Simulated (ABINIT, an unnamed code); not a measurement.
Sr2GaSbO6 (Fm-3m), treated twice.

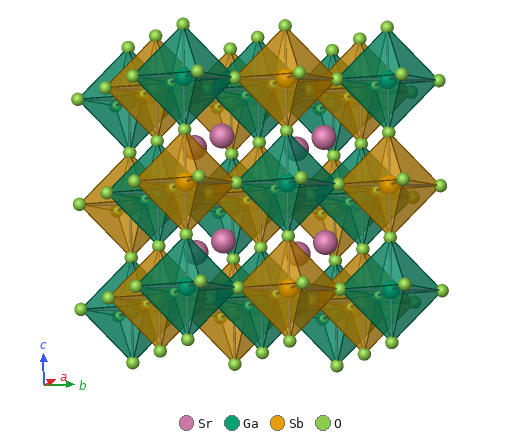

The structure (strontium pink, gallium teal, antimony orange, oxygen green). Some periodic images of atoms are drawn too.

Symmetry: Fm-3m, No. 225, cubic system. The conventional cell has a = 7.977 Å, b = 7.977 Å, c = 7.977 Å, α = 90.00°, β = 90.00°, γ = 90.00°. Nearest to Sr lie 12 O at 2.82 Å. Nearest to Ga lie 6 O at 2.00 Å. Nearest to Sb lie 6 O at 1.99 Å. Nearest to O lie 1 Sb at 1.99 Å and 1 Ga at 2.00 Å and 4 Sr at 2.82 Å. Farther neighbours and most contacts between anions are not listed.

```cif
data_structure
_symmetry_space_group_name_H-M 'P 1'
_symmetry_Int_Tables_number 1
_cell_length_a 5.6409
_cell_length_b 5.6409
_cell_length_c 5.6409
_cell_angle_alpha 60.000
_cell_angle_beta 60.000
_cell_angle_gamma 60.000
_cell_volume 126.92
loop_
_atom_site_label
_atom_site_type_symbol
_atom_site_fract_x
_atom_site_fract_y
_atom_site_fract_z
_atom_site_occupancy
Sr1 Sr 0.25000 0.25000 0.25000 1
Sr2 Sr 0.75000 0.75000 0.75000 1
Ga3 Ga 0.00000 0.00000 0.00000 1
Sb4 Sb 0.50000 0.50000 0.50000 1
O5 O 0.74989 0.25011 0.74989 1
O6 O 0.25011 0.25011 0.74989 1
O7 O 0.74989 0.74989 0.25011 1
O8 O 0.74989 0.25011 0.25011 1
O9 O 0.25011 0.74989 0.25011 1
O10 O 0.25011 0.74989 0.74989 1
```

The cell and positions are those that the Materials Project relaxed with its own functionals (PBE, PBE+U or r2SCAN), kept fixed. Spin-orbit coupling is left out unless a run names it.

The first (ABINIT, G0W0 on LDA, norm-conserving files, 2×2×2 mesh, 134 bands, screening to 114.3 eV, Godby-Needs plasmon pole) moved the gap on the mesh from 0.56 eV to 2.43 eV.

Q: What gap does the second give (ABINIT, G0W0 on LDA, norm-conserving files, 2×2×2 mesh, 134 bands, screening to 114.3 eV, contour deformation)?

2.35 eV, that is −0.07 eV from the first. These two treatments agree here; that need not hold for other pole counts or grids.

In the G0W0 run levels were corrected at 1 k point alone, so a gap called «on the mesh» is the least over those, and an edge elsewhere would be missed.

The 2×2×2 mesh is coarse for this cell, which bears on the long-range parts of exchange and screening.

Measured cost of this study's runs, whether or not they are used above (ABINIT, LDA, Sr2GaSbO6, 10 atoms, cutoff 45 Ha), all on 4 MPI ranks of Arm Neoverse N1, shared host:

| run | k-mesh | bands | screening cutoff | frequencies | wall time |
| --- | --- | --- | --- | --- | --- |
| SCF | 4×4×4 | – | – | – | 4.7 min |
| states at fixed density | 2×2×2 | 280 | – | – | 8.2 min |
| screening | 2×2×2 | 134 | 4.2 Ha | plasmon pole | 3.1 min |
| G0W0 self-energy | 2×2×2 | 134 | 4.2 Ha | plasmon pole | 25 s |
| screening | 2×2×2 | 134 | 4.2 Ha | – | 4.9 min |
| G0W0 self-energy | 2×2×2 | 134 | 4.2 Ha | contour deformation | 30 s |

Each time is that of one step. Some steps read the files of earlier runs, which need not all be listed here.

[Paths, hosts, dates, memory and timing lines, banners, echoed tables and standing remarks are left out of the program output.]

[Logs are printed without paths, hosts, clocks, repeated set-up lines and the standing remarks that a program may print on its own settings, such as how far it seeks lower states.]

[Runs of the session that timed out or met a known fault of the program may be left out.]

[Hosts, paths, dates, database ids (printed as entryN), source tags and the programs' standing remarks are cut or masked in the printed files.]

[G0W0 gaps are taken among the corrected bands and points alone; a level outside them can change the order at an edge.]

[Where the unnamed code stands beside ABINIT at settings called matched, ABINIT's density can come from a denser mesh and the files from another edition; pairs whose starting gaps differed by over 0.03 eV were left out, so agreement reads better than it is.]
